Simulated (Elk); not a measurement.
**Optical response of RbCl**

Wanted: where RbCl starts to absorb, how strongly, and its refractive index. The cell comes from an older database entry, whose edges can differ from later determinations, mostly by under a per cent.

Main program and level: Elk 11.2.3 (patched build); DFT, PBE, all-electron APW+lo, Dirac cores, scalar-relativistic bands, independent-particle optical response without local fields.

The database entry behind the starting cell differs from later determinations by our own check (about 0.5 % short), so it need not match the best structure at ambient conditions.

## (1) The structure

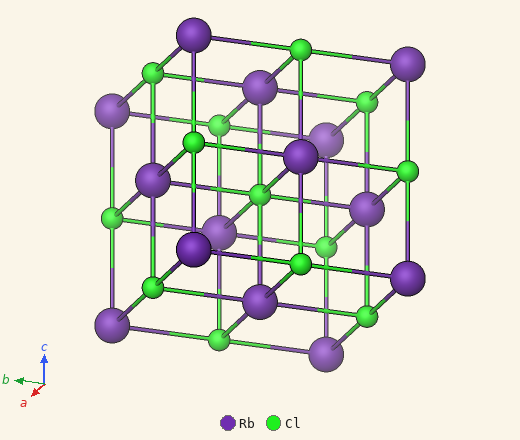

The starting structure, seen from a free direction (rubidium purple, chlorine green). This picture shows the conventional cell, with its axes. Some periodic images of atoms are drawn too.

## (2) Ground state

First the ground state: is it a metal or has it a gap?

This step: DFT, PBE, all-electron APW+lo, Dirac cores, scalar-relativistic bands, ground state (Elk 11.2.3 (patched build)).

The input, elk.in:

```
tasks
  0
  120

xctype
  20

nempty
  14

lorbcnd
  .true.

rgkmax
  7.0

swidth
  0.0018375

maxscl
  100

epsengy
  1e-05

sppath
  './'

avec
  0.000000000000 6.186963332025 6.186963332025
  6.186963332025 0.000000000000 6.186963332025
  6.186963332025 6.186963332025 0.000000000000

atoms
  2
  'Rb.in'
  1
  0.000000000000 0.000000000000 0.000000000000   0.000 0.000 0.000
  'Cl.in'
  1
  0.500000000000 0.500000000000 0.500000000000   0.000 0.000 0.000

ngridk
  9 9 9
```

Command:

```console
OMP_NUM_THREADS=4 elk
```

Numbers of over 12 decimals in the logs are rounded to 6 here.

Output:

```text
┌─────────────────────────┐
│ Elk code version 11.2.3 │
└─────────────────────────┘

All units are atomic (Hartree, Bohr, etc.)

┌─────────────────────────────────────────────────┐
│ Ground-state run starting from atomic densities │
└─────────────────────────────────────────────────┘

Lattice vectors :
   0.000000000       6.186963332       6.186963332
   6.186963332       0.000000000       6.186963332
   6.186963332       6.186963332       0.000000000

Reciprocal lattice vectors :
 -0.5077761876      0.5077761876      0.5077761876
  0.5077761876     -0.5077761876      0.5077761876
  0.5077761876      0.5077761876     -0.5077761876

Unit cell volume      :    473.6555408
Brillouin zone volume :   0.5236932583

Muffin-tin inner radius fraction :   0.1000000000E-01

Nuclei treated as point charges

Species : 1 (Rb)
 parameters loaded from : Rb.in
 name : rubidium
 nuclear charge    :   -37.00000000
 electronic charge :    37.00000000
 atomic mass :    155798.2686
 muffin-tin radius :    2.600000000
 number of radial points in muffin-tin :   1193
 inner part over the whole radius :   0.9947532429E-02
 number on inner part of muffin-tin    :    847
 approximate nuclear radius :   0.7999050501E-04
 number of mesh points to nuclear radius :    413
 atomic positions (lattice), magnetic fields (Cartesian) :
  1 :   0.00000000  0.00000000  0.00000000    0.00000000  0.00000000  0.00000000

Species : 2 (Cl)
 parameters loaded from : Cl.in
 name : chlorine
 nuclear charge    :   -17.00000000
 electronic charge :    17.00000000
 atomic mass :    64626.86550
 muffin-tin radius :    2.200000000
 number of radial points in muffin-tin :    793
 inner part over the whole radius :   0.9992010025E-02
 number on inner part of muffin-tin    :    555
 approximate nuclear radius :   0.6305718926E-04
 number of mesh points to nuclear radius :    253
 atomic positions (lattice), magnetic fields (Cartesian) :
  1 :   0.50000000  0.50000000  0.50000000    0.00000000  0.00000000  0.00000000

Total number of atoms per unit cell :    2
Total muffin-tin volume :    118.2244147
 ratio of muffin-tin to unit cell volume :   0.2495999826

Spin treatment :
 spin-unpolarised

Number of Bravais lattice symmetries :   48
Number of crystal symmetries         :   48
Crystal has inversion symmetry
Real symmetric eigensolver will be used

k-point grid :      9     9     9
k-point offset :    0.000000000       0.000000000       0.000000000
k-point set is reduced with full crystal symmetry group
Total number of k-points :       35

Muffin-tin radius times maximum |G+k| :    7.000000000
 using average radius
Maximum |G+k| for APW functions       :    2.916666667
Maximum (1/2)|G+k|²                   :    4.253472222
Maximum |G| for potential and density :    12.00000000
Constant for pseudocharge density :    8
 order of it for each species :   15  15
 order of it for pair densities of each species (exact exchange by exxq0 0: 15) :   11   7
Radial integration step length :    1

G-vector grid sizes :     35    35    35
Number of G-vectors :    13803

Maximum angular momentum used for
 APW functions            :    8
 outer part of muffin-tin :    6
 inner part of muffin-tin :    2

Total nuclear charge    :   -54.00000000
Total core charge       :    38.00000000
Total valence charge    :    16.00000000
Total excess charge     :    0.000000000
Total electronic charge :    54.00000000

Effective Wigner radius, rₛ :    1.279361913

Number of empty states         :     28
Total number of valence states :     37
Total number of core states    :     38

Conduction state local-orbitals added automatically
Third-order local-orbitals added for an l without core states : F
Total number of local-orbitals :    111

Exchange-correlation functional :     20     0     0
 Perdew-Burke-Ernzerhof, Phys. Rev. Lett. 77, 3865 (1996)
 gradient requirement :    1
 generalised gradient approximation (GGA)

Smearing type :    3
 Fermi-Dirac
Smearing width :   0.1837500000E-02
Effective electronic temperature (K) :    580.2366081

Mixing type :    3
 Broyden mixing, J. Phys. A: Math. Gen. 17, L317 (1984)

Kohn-Sham potential initialised from atomic data

┌──────────────────────────────┐
│ Self-consistent loop started │
└──────────────────────────────┘

┌─────────────────┐
│ Loop number : 1 │
└─────────────────┘

Energies :
 Fermi                       :    -0.117828
 sum of occupied eigenvalues :     -2016.3677805549
 electron kinetic            :      3530.8357878767
 core electron kinetic       :      3473.8532102946
 Coulomb                     :     -6845.1253111647
 Coulomb potential           :     -5374.1667784963
 nuclear-nuclear             :     -362.56014519732
 electron-nuclear            :     -7596.3329027302
 Hartree                     :      1113.7677367628
 Madelung                    :     -4158.0419219166
 xc potential                :     -173.03678993526
 exchange                    :     -126.72115321914
 correlation                 :     -2.487442
 electron entropic           :    -0.45356571389316E-11
 total energy                :     -3443.4981183630

Density of states at Fermi energy :   0.5440465043E-07
 (states/Hartree/unit cell)

Estimated indirect band gap :   0.2138647568
 from k-point 1 to k-point 1
Estimated direct band gap   :   0.2138647568
 at k-point 1

Charges :
 core                        :    38.00000000
 valence                     :    16.00000000
 interstitial                :    2.825223949
 muffin-tins (core leakage)
  species : 1 (Rb)
   atom 1                    :    35.33519253     (  0.9293343219E-04)
  species : 2 (Cl)
   atom 1                    :    15.83958352     (  0.1479923228E-04)
 total in muffin-tins        :    51.17477605
 total calculated charge     :    53.99990958
 total charge                :    54.00000000
 error                       :   0.9042443806E-04

┌─────────────────┐
│ Loop number : 2 │
└─────────────────┘

Energies :
 Fermi                       :    -0.116324
 sum of occupied eigenvalues :     -2016.3200222183
 electron kinetic            :      3530.2793980087
 core electron kinetic       :      3473.4390796649
 Coulomb                     :     -6845.1113526801
 Coulomb potential           :     -5374.1555598355
 nuclear-nuclear             :     -362.56014519732
 electron-nuclear            :     -7596.3154569863
 Hartree                     :      1113.7642495035
 Madelung                    :     -4158.0335727624
 xc potential                :     -172.44386039153
 exchange                    :     -126.71974351470
 correlation                 :     -2.487433
 electron entropic           :    -0.45349732957958E-11
 total energy                :     -3444.0391316711

Density of states at Fermi energy :   0.5441052533E-07
 (states/Hartree/unit cell)

Estimated indirect band gap :   0.2133087836
 from k-point 1 to k-point 1
Estimated direct band gap   :   0.2133087836
 at k-point 1

Charges :
 core                        :    38.00000000
 valence                     :    16.00000000
 interstitial                :    2.827234307
 muffin-tins (core leakage)
  species : 1 (Rb)
   atom 1                    :    35.33636951     (  0.9290856637E-04)
  species : 2 (Cl)
   atom 1                    :    15.83639618     (  0.1481073161E-04)
 total in muffin-tins        :    51.17276569
 total calculated charge     :    53.99990960
 total charge                :    54.00000000
 error                       :   0.9040141520E-04

RMS change in Kohn-Sham potential (target) :   0.3156837856     (  0.1000000000E-05)
Absolute change in total energy (target)   :   0.5410133081     (  0.1000000000E-04)

[... 13 loops left out ...]

┌──────────────────┐
│ Loop number : 16 │
└──────────────────┘

Energies :
 Fermi                       :     0.16665718598560E-01
 sum of occupied eigenvalues :     -2011.0448251321
 electron kinetic            :      3530.1984088183
 core electron kinetic       :      3473.1828497621
 Coulomb                     :     -6844.1856372173
 Coulomb potential           :     -5373.3417995213
 nuclear-nuclear             :     -362.56014519732
 electron-nuclear            :     -7595.2094376262
 Hartree                     :      1113.5839456063
 Madelung                    :     -4157.5147374566
 xc potential                :     -167.90143442909
 exchange                    :     -126.64857829194
 correlation                 :     -2.487273
 electron entropic           :    -0.44577757833822E-11
 total energy                :     -3443.1230798718

Density of states at Fermi energy :   0.5440852783E-07
 (states/Hartree/unit cell)

Estimated indirect band gap :   0.1864744330
 from k-point 1 to k-point 1
Estimated direct band gap   :   0.1864744330
 at k-point 1

Charges :
 core                        :    38.00000000
 valence                     :    16.00000000
 interstitial                :    2.913257678
 muffin-tins (core leakage)
  species : 1 (Rb)
   atom 1                    :    35.40963788     (  0.9276546171E-04)
  species : 2 (Cl)
   atom 1                    :    15.67710445     (  0.1514742943E-04)
 total in muffin-tins        :    51.08674232
 total calculated charge     :    53.99990882
 total charge                :    54.00000000
 error                       :   0.9117923135E-04

RMS change in Kohn-Sham potential (target) :   0.7737083765E-08 (  0.1000000000E-05)
Absolute change in total energy (target)   :   0.3090311566E-05 (  0.1000000000E-04)

Convergence targets achieved

┌──────────────────┐
│ Loop number : 17 │
└──────────────────┘

Energies :
 Fermi                       :     0.16665712783693E-01
 sum of occupied eigenvalues :     -2011.0448253653
 electron kinetic            :      3530.1984085101
 core electron kinetic       :      3473.1828494651
 Coulomb                     :     -6844.1856370759
 Coulomb potential           :     -5373.3417993757
 nuclear-nuclear             :     -362.56014519732
 electron-nuclear            :     -7595.2094374928
 Hartree                     :      1113.5839456142
 Madelung                    :     -4157.5147373880
 xc potential                :     -167.90143449963
 exchange                    :     -126.64857829015
 correlation                 :     -2.487273
 electron entropic           :    -0.44577751410010E-11
 total energy                :     -3443.1230800369

Density of states at Fermi energy :   0.5440852806E-07
 (states/Hartree/unit cell)

Estimated indirect band gap :   0.1864744327
 from k-point 1 to k-point 1
Estimated direct band gap   :   0.1864744327
 at k-point 1

Charges :
 core                        :    38.00000000
 valence                     :    16.00000000
 interstitial                :    2.913257675
 muffin-tins (core leakage)
  species : 1 (Rb)
   atom 1                    :    35.40963788     (  0.9276546071E-04)
  species : 2 (Cl)
   atom 1                    :    15.67710445     (  0.1514742991E-04)
 total in muffin-tins        :    51.08674233
 total calculated charge     :    53.99990882
 total charge                :    54.00000000
 error                       :   0.9117923078E-04

┌──────────────────────────────┐
│ Self-consistent loop stopped │
└──────────────────────────────┘

Wrote STATE.OUT
```

Elapsed: 9.5 s, on 4 threads of Arm Neoverse V1, shared host; peak memory 0.06 GiB; 27 s of CPU time.

Numbers from this step:

- total energy: -3443 Ha
- Fermi energy: 0.4535 eV
- DOS at the Fermi level: 2.00e-9 states/eV/cell
- gap on the k-mesh: 5.074 eV
- direct gap on the mesh: 5.074 eV

There is a gap, 5.07 eV on this mesh (points off the mesh can give less), so no carriers' term is needed.

## (3) Independent particles

The spectrum is a sum over vertical transitions between filled and empty bands at the fixed density, so many empty bands are needed.

This step: DFT, PBE, all-electron APW+lo, Dirac cores, scalar-relativistic bands, independent-particle optical response without local fields (Elk 11.2.3 (patched build)).

Changes to elk.in since step 2:

```diff
@@ -1,4 +1,6 @@
 tasks
-  0
-  120
+  121
+
+optcomp
+  1 1
 
@@ -17,9 +19,7 @@
 swidth
-  0.0018375
+  0.0055124
 
-maxscl
-  100
-
-epsengy
-  1e-05
+wplot
+  400 100 0
+  0.0 0.80849
```

Command:

```console
OMP_NUM_THREADS=4 elk
```

Output:

```text
┌─────────────────────────────────┐
│ Elk code version 11.2.3 started │
└─────────────────────────────────┘

Info(readinput): the functional depends on the density's gradient
 muffin-tin radial points multiplied by    2.00000
 (not where nrmtscf is given)

┌────────────────────┐
│ Current task : 121 │
└────────────────────┘

Info(dielectric):
 dielectric tensor written to EPSILON_ij.OUT
 optical conductivity written to SIGMA_ij.OUT
 for components
  i = 1, j = 1

┌──────────────────┐
│ Elk code stopped │
└──────────────────┘
```

Run time: 1.1 s. Hardware: 4 threads; peak memory 0.03 GiB; 4.2 s of CPU time.

Read-outs, printed or worked out from the files:

| Item | Value |
| --- | --- |
| electronic dielectric constant ε∞, mean over x, y and z (by symmetry where fewer were run) | 2.502 |
| main peak of Im epsilon, first axis | 10.00 eV |

The Im ε, E ∥ x has structure finer than the step of the table below, so its rows give means over 1 eV, whole bins alone (the curve runs from 0 to 21.9 eV). Peaks (eV: height): 7.9: 3.10, 10.0: 3.59, 15.5: 2.88, 17.9: 2.41, 20.3: 1.47.

Values under the direct gap are tails of Lorentzian lines. Im ε, E ∥ x against photon energy; means over each step:

```
photon energy (eV)  Im ε, E ∥ x
                 1      0.00502
                 2       0.0111
                 3       0.0204
                 4       0.0400
                 5        0.206
                 6        0.717
                 7         1.81
                 8         2.58
                 9         1.47
                10         3.04
                11         2.26
                12        0.887
                13        0.874
                14        0.943
                15         1.70
                16         2.13
                17         1.36
                18         2.09
                19         1.25
                20         1.23
                21        0.701
```

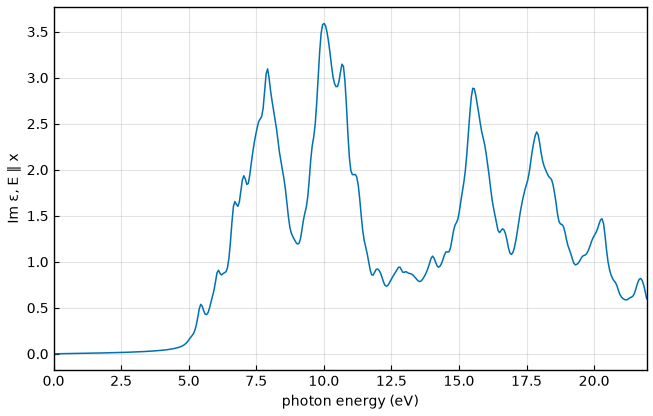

Im ε, E ∥ x, plotted against photon energy.

Re ε, E ∥ x against photon energy:

```
photon energy (eV)  Re ε, E ∥ x
                 0         2.50
                 2         2.57
                 4         2.86
                 6         3.71
                 8         2.15
                10         2.06
                12        0.718
                14         1.60
                16        0.364
                18        0.281
                20        0.246
```

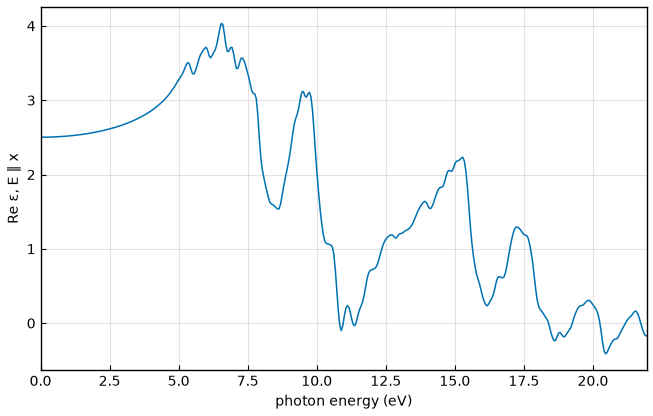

Re ε, E ∥ x against photon energy.

The reflectivity at normal incidence, E ∥ x has structure finer than the step of the table below, so its rows give means over 1 eV, whole bins alone (the curve runs from 0 to 21.9 eV). Peaks (eV: height): 7.9: 16.1, 10.8: 23.2, 16.0: 17.2, 18.6: 22.4, 20.5: 27.9.

Table of reflectivity at normal incidence, E ∥ x by photon energy; means over each step:

```
photon energy (eV)  reflectivity at normal incidence, E ∥ x (%)
                 1                                         5.15
                 2                                         5.38
                 3                                         5.81
                 4                                         6.62
                 5                                         8.35
                 6                                         10.2
                 7                                         12.8
                 8                                         13.9
                 9                                         8.31
                10                                         16.9
                11                                         19.2
                12                                         6.40
                13                                         3.50
                14                                         4.17
                15                                         8.87
                16                                         15.7
                17                                         7.93
                18                                         16.6
                19                                         19.0
                20                                         15.8
                21                                         21.7
```

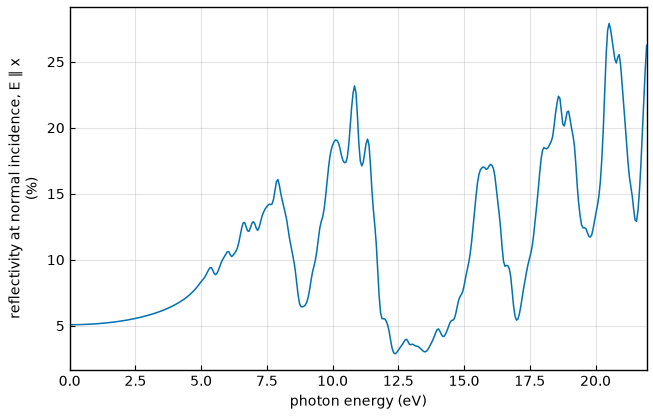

Reflectivity at normal incidence, E ∥ x against photon energy.

The loss function −Im 1/ε at q → 0, E ∥ x has structure finer than the step of the table below, so its rows give means over 2 eV, whole bins alone (the curve runs from 0 to 21.9 eV). Peaks (eV: height): 11.7: 0.940, 16.4: 0.667, 19.3: 1.03, 21.2: 1.71.

Values under the direct gap are tails of Lorentzian lines. Table of loss function −Im 1/ε at q → 0, E ∥ x by energy loss; means over each step:

```
energy loss (eV)  loss function −Im 1/ε at q → 0, E ∥ x
               2                                0.00171
               4                                0.00549
               6                                 0.0560
               8                                  0.210
              10                                  0.237
              12                                  0.595
              14                                  0.286
              16                                  0.444
              18                                  0.491
              20                                  0.922
```

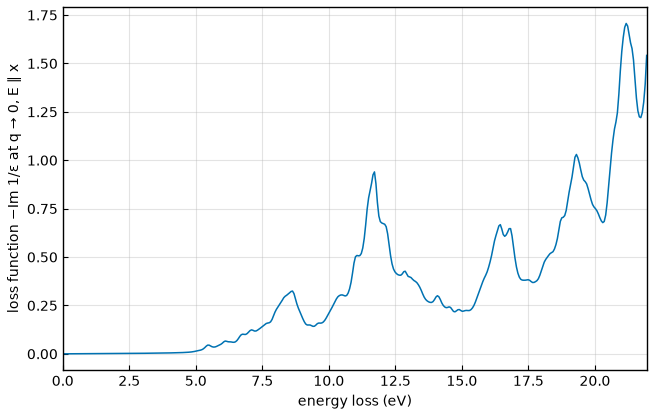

Loss function −Im 1/ε at q → 0, E ∥ x against energy loss.

Table of refractive index n and extinction k by photon energy:

```
photon energy (eV)      n        k
                 0   1.58        0
                 2   1.60  0.00344
                 4   1.69   0.0114
                 6   1.94    0.206
                 8   1.70    0.862
                10   1.76     1.02
                12  0.971    0.473
                14   1.33    0.397
                16   1.14    0.962
                18   1.13    1.000
                20  0.880    0.727
```

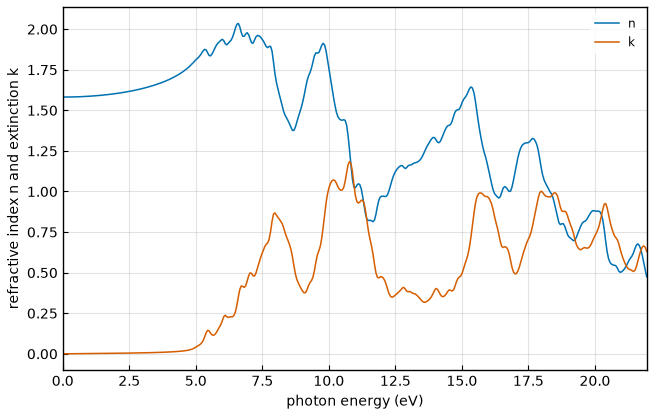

Refractive index n and extinction k against photon energy.

At chosen wavelengths:

```
wavelength (nm)     n      k  R (%)     1/α
           1064  1.59  0.002    5.2   46 µm
            450  1.63  0.005    5.7  6.7 µm
            405  1.64  0.006    5.8  5.1 µm
            365  1.65  0.008    6.1  3.8 µm
            308  1.69  0.012    6.6  2.1 µm
            248  1.81  0.041    8.3  478 nm
            193  1.97  0.235   11.2   65 nm
```

Below the direct gap, k and the depth come from the tails of the Lorentzian lines, not from transitions.

Rows near the edge hang on the gap, which this functional as a rule makes too small, and phonon-assisted absorption is left out.

## (4) Outcome

```json
{
 "electronic dielectric constant ε∞, mean over x, y and z (by symmetry where fewer were run) (independent particles)": "2.50",
 "main peak of Im epsilon, first axis": "10.0 eV"
}
```

At this level (PBE, independent particles) RbCl has ε∞ = 2.50 and n = 1.59 at 1550 nm, and Im ε peaks at 10.0 eV. On the mesh the gap is 5.07 eV and the least direct gap 5.07 eV. Distinct maxima of Im ε, read by a parabola through the highest points, lie at 7.91 eV (3.1), 10.00 eV (3.6), 10.69 eV (3.2) and 15.54 eV (2.9). Excitons and phonon-assisted transitions are missing, and so are local fields; PBE gaps are as a rule too small, which pulls the onset down and ε∞ up. The sum runs over mesh points, so small or evenly spaced maxima can still be ripples of the mesh.

[Machine, clock and banner lines and Python warnings are left out of the logs.]

[Logs are printed without paths, hosts, clocks, repeated set-up lines and the standing remarks that a program may print on its own settings, such as how far it seeks lower states.]

[Hosts, paths, dates, database ids (printed as entryN), source tags and the programs' standing remarks are cut or masked in the printed files.]
